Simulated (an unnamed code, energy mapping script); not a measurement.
**EuGe3Ir: exchange couplings from total energies**

Wanted: the magnetic order of EuGe3Ir, its couplings and an estimate of its ordering temperature, by PBE+U (6 eV).

Main program and level: unnamed code; PBE with U = 6 eV on Eu f, ortho-atomic projectors; plane waves, U on orthogonalised atomic orbitals unless named otherwise, collinear spin, no spin–orbit coupling.

The experiments to compare with:

“Magnetic properties and complex magnetic phase diagram in non centrosymmetric EuRhGe3 and EuIrGe3 single crystals” (2015, arxiv:1503.00936) reports for EuIrGe3, tetragonal BaNiSn3-type, by magnetic susceptibility at 0.1 T (In-flux-grown single crystal): ordering temperature (TN1, paramagnetic to amplitude-modulated AFM) 12.4 K [measured in 0.1 T; upper transition, into the incommensurate amplitude-modulated phase …].

### 1. Set-up

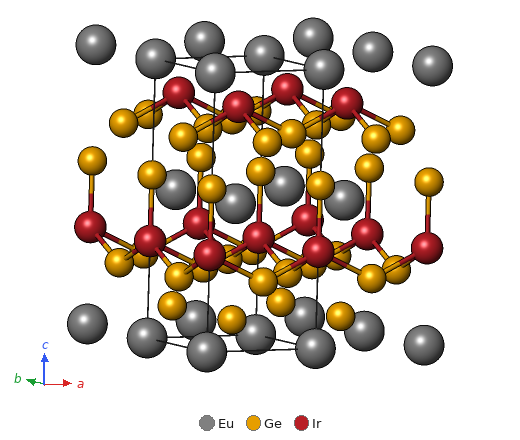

The starting structure, seen slightly off an axis (europium grey, germanium orange, iridium red). 2×2×1 cells are drawn. This picture shows the conventional cell, with its axes. Some periodic images of atoms are drawn too.

The cell comes from a database of computed structures, and need not be the one that the compound takes in experiment.

The U corrects the self-interaction that lets semilocal functionals spread d and f electrons too far. Its value here is typed, not computed.

### 2. Run 1 (parallel; cell A, 10 atoms)

Each cell gets its own parallel run on the same mesh, so that most of the mesh error cancels in the differences.

input.yaml reads:

```yaml
crystal:
  lattice:
    - [2.236154, -2.236154, -5.067373]
    - [2.236154, -2.236154, 5.067373]
    - [-4.472308, -4.472308, 0.0]
  atoms:
    - { symbol: Eu, position: [0.499649, 0.500351, 0.5], spin: 7.0 }
    - { symbol: Eu, position: [0.999649, 0.000351, 0.0], spin: 7.0 }
    - { symbol: Ge, position: [0.504924, 0.995076, 0.25] }
    - { symbol: Ge, position: [0.004924, 0.495076, 0.75] }
    - { symbol: Ge, position: [0.004924, 0.495076, 0.25] }
    - { symbol: Ge, position: [0.504924, 0.995076, 0.75] }
    - { symbol: Ge, position: [0.915619, 0.084381, 0.5] }
    - { symbol: Ge, position: [0.415619, 0.584381, 0.0] }
    - { symbol: Ir, position: [0.152284, 0.847716, 0.5] }
    - { symbol: Ir, position: [0.652284, 0.347716, 0.0] }
magnetization:
  spin_polarized: true
kpoints:
  mp_grid: { grid: [8, 8, 7] }
hamiltonian:
  xc: pbe
  hubbard:
    sites:
      - { species: Eu, l: f, u_eff: 6.0 }
      - { site: 0, l: f, u_eff: 6.0, starting_ns: [{ spin: up, occupation_matrix: eu1_major }, { spin: down, occupation_matrix: eu1_minor }] }
      - { site: 1, l: f, u_eff: 6.0, starting_ns: [{ spin: up, occupation_matrix: eu1_major }, { spin: down, occupation_matrix: eu1_minor }] }
    projectors: ortho-atomic
    occupation_matrices:
      eu1_major:
        matrix:
          - [0.987, 0.0, 0.0, 0.0, 0.0, 0.0, 0.0]
          - [0.0, 0.992, 0.0, 0.0, 0.0, -0.003, 0.0]
          - [0.0, 0.0, 0.992, 0.0, 0.0, 0.0, 0.003]
          - [0.0, 0.0, 0.0, 0.992, 0.0, 0.0, 0.0]
          - [0.0, 0.0, 0.0, 0.0, 0.986, 0.0, 0.0]
          - [0.0, -0.003, 0.0, 0.0, 0.0, 0.991, 0.0]
          - [0.0, 0.0, 0.003, 0.0, 0.0, 0.0, 0.991]
      eu1_minor:
        matrix:
          - [0.002, 0.0, 0.0, 0.0, 0.0, 0.0, 0.0]
          - [0.0, 0.001, 0.0, 0.0, 0.0, 0.0, 0.0]
          - [0.0, 0.0, 0.001, 0.0, 0.0, 0.0, 0.0]
          - [0.0, 0.0, 0.0, 0.002, 0.0, 0.0, 0.0]
          - [0.0, 0.0, 0.0, 0.0, 0.002, 0.0, 0.0]
          - [0.0, 0.0, 0.0, 0.0, 0.0, 0.001, 0.0]
          - [0.0, 0.0, 0.0, 0.0, 0.0, 0.0, 0.001]
scf:
  occupations: { method: fermi_dirac, width: 0.1 }
output:
  eigenvalues: true
```

Command:

```console
dft run input.yaml --threads 8 --pin off --max-ram 61440MiB --backend cuda --events-out ev --progress --plain --runs-dir out --max-vram 78GiB
```

Numbers of over 12 decimals in the logs are rounded to 6 here.

What it wrote:

```text
Engine: dft, aarch64-unknown-linux-gnu
Pseudopotentials: kind: paw
Pseudopotential: Eu, paw, valence charge 17, recommended cutoff 420 eV (normal), Eu.paw
Pseudopotential: Ge, paw, valence charge 14, recommended cutoff 420 eV (normal), Ge.paw
Pseudopotential: Ir, paw, valence charge 17, recommended cutoff 420 eV (normal), Ir.paw
Functional definition: PBE
  parameter kappa = 0.804
  parameter beta = 0.066725
  exchange = pbe_x(kappa = kappa, mu = beta*pi^2/3)
  correlation = pbe_c(beta = beta)
[...]
Crystal: 10 atoms, lattice volume = 202.711 Å³
Basis set: ecut = 420 eV, 3943 PW (Γ)
Bands: 100, of which v1, the nominal top of the filled ones, is band 76 counted from 1 (75 counted from 0)
Symmetry: 8 space group operations
Space group: I4mm (ITA 107), of the structure as read, at distance tolerance 5.9e-5 Å
Magnetic group: BNS 107.227 (UNI 887), of the structure as read, at distance tolerance 5.9e-5 Å
k-points: 84 of 448 (time reversal used)
Non-local potential: Eu, projectors of the file, l = 0: 3, l = 1: 2, l = 2: 2, l = 3: 3
Non-local potential: Ge, projectors of the file, l = 0: 2, l = 1: 2, l = 2: 3, l = 3: 1
Non-local potential: Ir, projectors of the file, l = 0: 3, l = 1: 2, l = 2: 2, l = 3: 1
PAW form: soft (Blöchl's): semilocal exchange-correlation on the pseudo side does not see the compensation charge
PAW one-centre angular grid: Eu, 590 points (default); XC on 64 Gauss nodes
PAW one-centre angular grid: Ge, 590 points (default); XC on 64 Gauss nodes
PAW one-centre angular grid: Ir, 590 points (default); XC on 64 Gauss nodes
Initial density: superposition of atomic densities (chi_scale 0.1, normalization cell)
Starting moments: Σ|m| = 14 μB on 2 of 10 sites
Initial wavefunctions: pseudopotential atomic-orbital guess
[...]
Functional: x = pbe(κ = 0.804, μ = 0.219515), c = pbe(β = 0.066725)
SCF iter   1: F=—  HF=-67175.847245 eV  |F-HF|=—  |Δ(HF+E_count)|=         —  Δρ=2.05e-1 (↑2.05e-1 ↓1.55e-1)  dr2=9.63e0  dr2_m=5.94e1  M=14.501 μB ∫|m|=14.901 μB  β_m=1.00  ethr=3.10e-3  ⟨swp⟩=6.0  Hψ=55517  notcnv=0  defer=25
preconditioner: auto → Kerker (q_TF=auto, 2.600 Å⁻¹)  [metal: Δε(μ)=0.001 eV  Ē_g=18.193 eV  σ=0.100 eV  W_gap=0.00  n_scr=66 (ndim 8)  ℏωp=30.0 eV  f_vac=0.000  D(μ)=3.48/eV (n_scr^D=20)]
spin=Collinear: Kerker preconditioning applied to the charge; magnetization (m = ρ↑ − ρ↓) channel mixes plain (no charge-response kernel on spin).
SCF iter   2: F=—  HF=-67161.132207 eV  |F-HF|=—  |Δ(HF+E_count)|=    1.47e1  Δρ=3.91e-2 (↑3.91e-2 ↓1.92e-2)  dr2=3.11e0  dr2_m=1.20e0  M=14.122 μB ∫|m|=14.552 μB  β_m=1.00  ethr=3.10e-3  ⟨swp⟩=3.0  Hψ=40490  notcnv=0  defer=1588
[...]
SCF iter   5: F=—  HF=-67175.760923 eV  |F-HF|=—  |Δ(HF+E_count)|=    4.13e0  Δρ=4.41e-3 (↑2.64e-3 ↓4.41e-3)  dr2=2.01e-2  dr2_m=1.91e-2  M=13.970 μB ∫|m|=14.327 μB  β_m=0.30  ethr=4.09e-5  ⟨swp⟩=2.5  Hψ=34727  notcnv=0  defer=1586
Mixer restart at iter 5: flushing history
spin-set hold released at iteration 5 (site moments contracting): the magnetisation degrees of freedom join the quasi-Newton model from the next iteration; the mixer history was flushed
SCF iter   6: F=—  HF=-67177.122137 eV  |F-HF|=—  |Δ(HF+E_count)|=    1.36e0  Δρ=4.47e-3 (↑3.17e-3 ↓4.47e-3)  dr2=1.18e-2  dr2_m=2.47e-2  M=13.963 μB ∫|m|=14.312 μB  β_m=0.62  ethr=1.32e-5  ⟨swp⟩=2.3  Hψ=28508  notcnv=0  defer=1586
SCF iter   7: F=—  HF=-67178.642202 eV  |F-HF|=—  |Δ(HF+E_count)|=    1.52e0  Δρ=1.96e-3 (↑1.96e-3 ↓1.46e-3)  dr2=1.85e-3  dr2_m=5.25e-3  M=13.953 μB ∫|m|=14.292 μB  β_m=0.81  ethr=7.75e-6  ⟨swp⟩=3.4  Hψ=39113  notcnv=0  defer=1586
SCF iter   8: F=—  HF=-67178.647073 eV  |F-HF|=—  |Δ(HF+E_count)|=   4.87e-3  Δρ=5.45e-4 (↑5.45e-4 ↓3.11e-4)  dr2=7.05e-4  dr2_m=2.49e-4  M=13.953 μB ∫|m|=14.295 μB  β_m=0.87  ethr=1.22e-6  ⟨swp⟩=2.1  Hψ=28007  notcnv=0  defer=1580
SCF iter   9: F=—  HF=-67178.647115 eV  |F-HF|=—  |Δ(HF+E_count)|=   4.22e-5  Δρ=3.36e-4 (↑3.36e-4 ↓1.36e-4)  dr2=3.76e-4  dr2_m=4.07e-5  M=13.957 μB ∫|m|=14.300 μB  β_m=0.70  ethr=4.64e-7  ⟨swp⟩=2.0  Hψ=26660  notcnv=0  defer=1580
[...]
SCF 1 converged in 15 iterations: F = -67178.646908 eV  dr2 = 8.54e-9
[...]
SCF converged after 15 iterations
[...]
--- Specified on-site occupations, and those of the state reported ---
  electrons in the specified blocks: 13.8820 specified, 13.8849 found
  site 1 (l=f) ↓: largest change of an orbital's occupation 0.0006; electrons 0.0100 specified, 0.0104 found; spectral distance 0.0009
  site 0 (l=f) ↓: largest change of an orbital's occupation 0.0006; electrons 0.0100 specified, 0.0104 found; spectral distance 0.0009
  site 0 (l=f) ↑: largest change of an orbital's occupation 0.0006; electrons 6.9310 specified, 6.9320 found; spectral distance 0.0006
  site 1 (l=f) ↑: largest change of an orbital's occupation 0.0006; electrons 6.9310 specified, 6.9320 found; spectral distance 0.0006
--- Band table (eV; the first three rows and the last of 168) ---
  k-point 0 ↑: bands = ["-78.5445", "-78.5444", "-35.4810", "-35.4805", "-35.4797", "-35.4792", "-35.4755", "-35.4748", "-26.8470", "-26.8432", "-11.2333", "-11.2213", "-11.2205", "-11.2181", "-11.2004", "-11.1978", "-11.1977", "-11.1975", "-11.1878", "-11.1688", "-11.1687", "-11.1330", "-11.1188", "-11.1188", "-11.1102", "-11.0999", "-11.0876", "-11.0874", "-11.0874", "-11.0853", "-11.0829", "-11.0825", "-11.0605",  [...]
  k-point 1 ↑: bands = ["-78.5445", "-78.5444", "-35.4810", "-35.4805", "-35.4798", "-35.4793", "-35.4755", "-35.4749", "-26.8468", "-26.8434", "-11.2328", "-11.2214", "-11.2200", "-11.2158", "-11.2003", "-11.1991", "-11.1974", "-11.1968", "-11.1877", "-11.1714", "-11.1663", "-11.1316", "-11.1212", "-11.1172", "-11.1093", "-11.1024", "-11.0878", "-11.0874", "-11.0870", "-11.0863", "-11.0857", "-11.0818", "-11.0601",  [...]
  k-point 2 ↑: bands = ["-78.5444", "-78.5444", "-35.4808", "-35.4803", "-35.4800", "-35.4795", "-35.4754", "-35.4750", "-26.8463", "-26.8439", "-11.2313", "-11.2237", "-11.2164", "-11.2092", "-11.2022", "-11.2000", "-11.1979", "-11.1945", "-11.1879", "-11.1783", "-11.1595", "-11.1281", "-11.1276", "-11.1127", "-11.1083", "-11.1064", "-11.0920", "-11.0910", "-11.0878", "-11.0876", "-11.0844", "-11.0818", "-11.0588",  [...]
  k-point 83 ↓: bands = ["-78.5611", "-78.5611", "-35.5015", "-35.5012", "-35.5010", "-35.5007", "-35.4962", "-35.4961", "-23.7219", "-23.7207", "-11.2331", "-11.2302", "-11.2138", "-11.2089", "-11.2032", "-11.2023", "-11.2013", "-11.1951", "-11.1928", "-11.1902", "-11.1519", "-11.1406", "-11.1237", "-11.1171", "-11.1100", "-11.1017", "-11.1012", "-11.0976", "-11.0904", "-11.0904", "-11.0855", "-11.0847", "-11.0591", [...]
Occupation matrices written to <dir>
```

Wall time 7.3 s (1 × NVIDIA GB200 with 8 threads of Arm Neoverse V2, shared host); peak memory 1.7 GiB.

Spin moment in the sphere by atom:

```
atom  spin moment in the sphere (μB)
 Eu1                            6.91
 Eu2                            6.91
 Ge3                           -0.01
 Ge4                           -0.01
 Ge5                           -0.01
 Ge6                           -0.01
 Ge7                           -0.01
 Ge8                           -0.01
 Ir9                           -0.03
Ir10                           -0.03
```

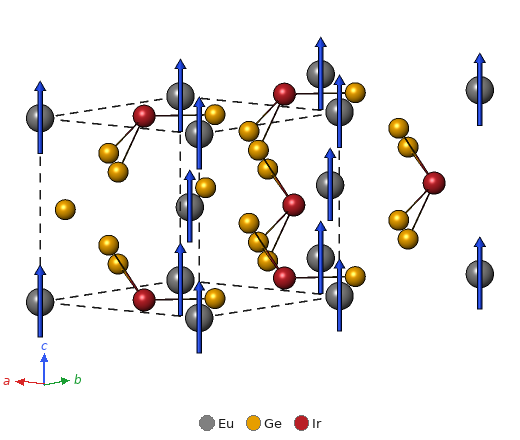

Spin moment in the sphere as arrows, the longest 6.91 μB. Up and down stand for the sign. Arrows give size and sign along the axis of quantisation, drawn up and down the page. 1×2×1 cells are drawn. Some periodic images of atoms are drawn too.

The run ends ferromagnetic.

### 3. Order 2: compensated +−, cell A of 10 atoms

This order reverses 4 of the 4 neighbours at 4.47 Å, 4 of the 8 neighbours at 5.97 Å and 0 of the 4 neighbours at 6.33 Å, counted for an average magnetic atom.

input.yaml, as its differences from that of step 2:

```diff
@@ -7,3 +7,3 @@
     - { symbol: Eu, position: [0.499649, 0.500351, 0.5], spin: 7.0 }
-    - { symbol: Eu, position: [0.999649, 0.000351, 0.0], spin: 7.0 }
+    - { symbol: Eu, position: [0.999649, 0.000351, 0.0], spin: -7.0 }
     - { symbol: Ge, position: [0.504924, 0.995076, 0.25] }
@@ -26,3 +26,3 @@
       - { site: 0, l: f, u_eff: 6.0, starting_ns: [{ spin: up, occupation_matrix: eu1_major }, { spin: down, occupation_matrix: eu1_minor }] }
-      - { site: 1, l: f, u_eff: 6.0, starting_ns: [{ spin: up, occupation_matrix: eu1_major }, { spin: down, occupation_matrix: eu1_minor }] }
+      - { site: 1, l: f, u_eff: 6.0, starting_ns: [{ spin: up, occupation_matrix: eu1_minor }, { spin: down, occupation_matrix: eu1_major }] }
     projectors: ortho-atomic
```

What it wrote:

```text
[...]
Crystal: 10 atoms, lattice volume = 202.711 Å³
Basis set: ecut = 420 eV, 3943 PW (Γ)
Bands: 100, of which v1, the nominal top of the filled ones, is band 76 counted from 1 (75 counted from 0)
Symmetry: 4 space group operations
[...]
k-points: 84 of 448 (time reversal used)
[...]
Starting moments: Σ|m| = 14 μB on 2 of 10 sites
Starting magnetic order: antiferromagnet; a translation exchanges its spin sublattices: spin-degenerate at every k-point
[...]
the translation (0.5, 0.5, 0.5) carries every atom to within crystal.symmetry.tolerance of an atom of its element with the starting moment reversed, but both spin channels are solved: the dense algebra is the device's
SCF iter   1: F=—  HF=-67175.934075 eV  |F-HF|=—  |Δ(HF+E_count)|=         —  Δρ=1.82e-1 (↑1.82e-1 ↓1.82e-1)  dr2=9.63e0  dr2_m=5.94e1  M=0.000 μB ∫|m|=14.867 μB  β_m=1.00  ethr=3.10e-3  ⟨swp⟩=5.4  Hψ=54844  notcnv=0  defer=644
[...]
SCF iter   2: F=—  HF=-67161.139791 eV  |F-HF|=—  |Δ(HF+E_count)|=    1.48e1  Δρ=3.09e-2 (↑3.09e-2 ↓3.05e-2)  dr2=3.13e0  dr2_m=1.19e0  M=-0.002 μB ∫|m|=14.526 μB  β_m=1.00  ethr=3.10e-3  ⟨swp⟩=3.0  Hψ=46012  notcnv=0  defer=2019
[...]
SCF iter   5: F=—  HF=-67175.775753 eV  |F-HF|=—  |Δ(HF+E_count)|=    4.12e0  Δρ=3.72e-3 (↑3.69e-3 ↓3.72e-3)  dr2=1.79e-2  dr2_m=2.05e-2  M=-0.001 μB ∫|m|=14.300 μB  β_m=0.30  ethr=4.68e-5  ⟨swp⟩=2.5  Hψ=32145  notcnv=0  defer=2102
[...]
SCF iter   8: F=—  HF=-67178.651096 eV  |F-HF|=—  |Δ(HF+E_count)|=   3.59e-3  Δρ=7.42e-4 (↑7.42e-4 ↓4.44e-4)  dr2=1.97e-3  dr2_m=1.66e-4  M=0.002 μB ∫|m|=14.279 μB  β_m=0.71  ethr=2.28e-6  ⟨swp⟩=2.0  Hψ=30829  notcnv=0  defer=2088
[...]
SCF 1 converged in 15 iterations: F = -67178.650469 eV  dr2 = 9.52e-9
[...]
SCF converged after 15 iterations
[...]
--- Specified on-site occupations, and those of the state reported ---
  electrons in the specified blocks: 13.8820 specified, 13.8844 found
[...]
--- Band table (eV; the first three rows and the last of 168) ---
[...]
Occupation matrices written to <dir>
```

Run time: 6.7 s. Hardware: 1 × NVIDIA GB200 with 8 threads; peak memory 1.7 GiB.

Spin moment in the sphere by atom:

```
atom  spin moment in the sphere (μB)
 Eu1                            6.92
 Eu2                           -6.92
 Ge3                            0.00
 Ge4                            0.00
 Ge5                            0.00
 Ge6                            0.00
 Ge7                            0.00
 Ge8                            0.00
 Ir9                           -0.01
Ir10                            0.01
```

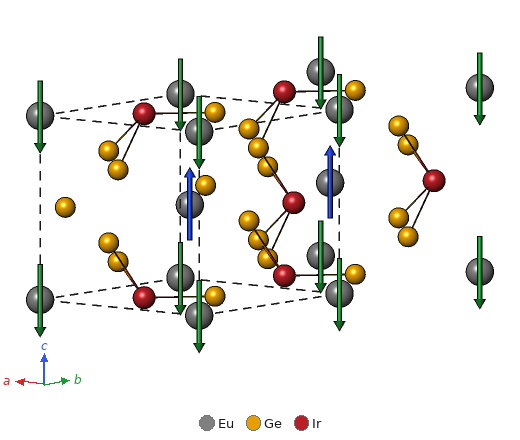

Spin moment in the sphere as arrows, the longest 6.92 μB. Up and down stand for the sign. Arrows give size and sign along the axis of quantisation, drawn up and down the page. The two directions have two colours. 1×2×1 cells are drawn. Some periodic images of atoms are drawn too.

The run ends antiferromagnetic, 1.75 meV a magnetic atom below the parallel order of its cell (energies taken at zero occupation width, not the printed F).

### 4. Run 3 (parallel; cell B, 10 atoms)

A new cell needs its own zero of energy.

This run holds the same structure in another cell (a 5.973 → 4.472 Å, b 5.973 → 4.472 Å, c 6.325 → 10.135 Å, γ 116.1 → 90.0°).

input.yaml reads:

```yaml
crystal:
  lattice:
    - [0.0, -4.472308, 0.0]
    - [-4.472308, 0.0, 0.0]
    - [0.0, 0.0, -10.134746]
  atoms:
    - { symbol: Eu, position: [0.5, 0.5, 0.499649], spin: 7.0 }
    - { symbol: Eu, position: [0.0, 0.0, 0.999649], spin: 7.0 }
    - { symbol: Ge, position: [0.5, 0.0, 0.254924] }
    - { symbol: Ge, position: [0.0, 0.5, 0.754924] }
    - { symbol: Ge, position: [0.0, 0.5, 0.254924] }
    - { symbol: Ge, position: [0.5, 0.0, 0.754924] }
    - { symbol: Ge, position: [0.5, 0.5, 0.915619] }
    - { symbol: Ge, position: [0.0, 0.0, 0.415619] }
    - { symbol: Ir, position: [0.5, 0.5, 0.152284] }
    - { symbol: Ir, position: [0.0, 0.0, 0.652284] }
magnetization:
  spin_polarized: true
kpoints:
  mp_grid: { grid: [10, 10, 5] }
hamiltonian:
  xc: pbe
  hubbard:
    sites:
      - { species: Eu, l: f, u_eff: 6.0 }
      - { site: 0, l: f, u_eff: 6.0, starting_ns: [{ spin: up, occupation_matrix: eu1_major }, { spin: down, occupation_matrix: eu1_minor }] }
      - { site: 1, l: f, u_eff: 6.0, starting_ns: [{ spin: up, occupation_matrix: eu1_major }, { spin: down, occupation_matrix: eu1_minor }] }
    projectors: ortho-atomic
    occupation_matrices:
      eu1_major:
        matrix:
          - [0.987, 0.0, 0.0, 0.0, 0.0, 0.0, 0.0]
          - [0.0, 0.992, 0.0, 0.0, 0.0, -0.003, 0.0]
          - [0.0, 0.0, 0.992, 0.0, 0.0, 0.0, 0.003]
          - [0.0, 0.0, 0.0, 0.992, 0.0, 0.0, 0.0]
          - [0.0, 0.0, 0.0, 0.0, 0.986, 0.0, 0.0]
          - [0.0, -0.003, 0.0, 0.0, 0.0, 0.991, 0.0]
          - [0.0, 0.0, 0.003, 0.0, 0.0, 0.0, 0.991]
      eu1_minor:
        matrix:
          - [0.002, 0.0, 0.0, 0.0, 0.0, 0.0, 0.0]
          - [0.0, 0.001, 0.0, 0.0, 0.0, 0.0, 0.0]
          - [0.0, 0.0, 0.001, 0.0, 0.0, 0.0, 0.0]
          - [0.0, 0.0, 0.0, 0.002, 0.0, 0.0, 0.0]
          - [0.0, 0.0, 0.0, 0.0, 0.002, 0.0, 0.0]
          - [0.0, 0.0, 0.0, 0.0, 0.0, 0.001, 0.0]
          - [0.0, 0.0, 0.0, 0.0, 0.0, 0.0, 0.001]
scf:
  occupations: { method: fermi_dirac, width: 0.1 }
output:
  eigenvalues: true
```

What it wrote:

```text
[...]
Crystal: 10 atoms, lattice volume = 202.711 Å³
Basis set: ecut = 420 eV, 3985 PW (Γ)
Bands: 100, of which v1, the nominal top of the filled ones, is band 76 counted from 1 (75 counted from 0)
Symmetry: 16 space group operations
[...]
k-points: 63 of 500 (time reversal used)
[...]
Starting moments: Σ|m| = 14 μB on 2 of 10 sites
[...]
SCF 1 converged in 14 iterations: F = -67178.646260 eV  dr2 = 6.90e-8
[...]
SCF converged after 14 iterations
[...]
--- Specified on-site occupations, and those of the state reported ---
  electrons in the specified blocks: 13.8820 specified, 13.8849 found
[...]
--- Band table (eV; the first three rows and the last of 126) ---
[...]
Occupation matrices written to <dir>
```

Wall time 2.7 s (1 × NVIDIA GB200 with 8 threads); peak memory 1.6 GiB; 6.8 s of CPU time.

The run ends ferromagnetic. For each magnetic atom its energy differs from the parallel run of the first cell by 0.86 meV, an error that one common reference would have brought in.

### 5. Compensated +− start in cell B (10 atoms)

This order reverses 0 of the 4 neighbours at 4.47 Å, 8 of the 8 neighbours at 5.97 Å and 0 of the 4 neighbours at 6.33 Å, counted for an average magnetic atom.

input.yaml, as its differences from that of step 4:

```diff
@@ -7,3 +7,3 @@
     - { symbol: Eu, position: [0.5, 0.5, 0.499649], spin: 7.0 }
-    - { symbol: Eu, position: [0.0, 0.0, 0.999649], spin: 7.0 }
+    - { symbol: Eu, position: [0.0, 0.0, 0.999649], spin: -7.0 }
     - { symbol: Ge, position: [0.5, 0.0, 0.254924] }
@@ -26,3 +26,3 @@
       - { site: 0, l: f, u_eff: 6.0, starting_ns: [{ spin: up, occupation_matrix: eu1_major }, { spin: down, occupation_matrix: eu1_minor }] }
-      - { site: 1, l: f, u_eff: 6.0, starting_ns: [{ spin: up, occupation_matrix: eu1_major }, { spin: down, occupation_matrix: eu1_minor }] }
+      - { site: 1, l: f, u_eff: 6.0, starting_ns: [{ spin: up, occupation_matrix: eu1_minor }, { spin: down, occupation_matrix: eu1_major }] }
     projectors: ortho-atomic
```

What it wrote:

```text
[...]
Crystal: 10 atoms, lattice volume = 202.711 Å³
Basis set: ecut = 420 eV, 3985 PW (Γ)
Bands: 100, of which v1, the nominal top of the filled ones, is band 76 counted from 1 (75 counted from 0)
Symmetry: 8 space group operations
[...]
k-points: 63 of 500 (time reversal used)
[...]
Starting moments: Σ|m| = 14 μB on 2 of 10 sites
[...]
SCF 1 converged in 14 iterations: F = -67178.651672 eV  dr2 = 7.23e-8
[...]
SCF converged after 14 iterations
[...]
--- Specified on-site occupations, and those of the state reported ---
  electrons in the specified blocks: 13.8820 specified, 13.8841 found
[...]
--- Band table (eV; the first three rows and the last of 126) ---
[...]
Occupation matrices written to <dir>
```

Wall time 2.5 s (1 × NVIDIA GB200 with 8 threads); peak memory 1.7 GiB; 7.2 s of CPU time.

The run ends antiferromagnetic, 2.79 meV a magnetic atom below the parallel order of its cell (energies taken at zero occupation width, not the printed F).

(Part 1 of 3 ends here.)

[Logs and program files are shortened in this print: banners, set-up blocks, solver, clock and traceback lines can be left out without a mark of their own.]

[Logs are printed without paths, hosts, clocks, repeated set-up lines and the standing remarks that a program may print on its own settings, such as how far it seeks lower states.]

[Hosts, paths, dates, database ids (printed as entryN), source tags and the programs' standing remarks are cut or masked in the printed files.]

[Where a cell is said to come from a database of computed structures, the database is the Materials Project.]
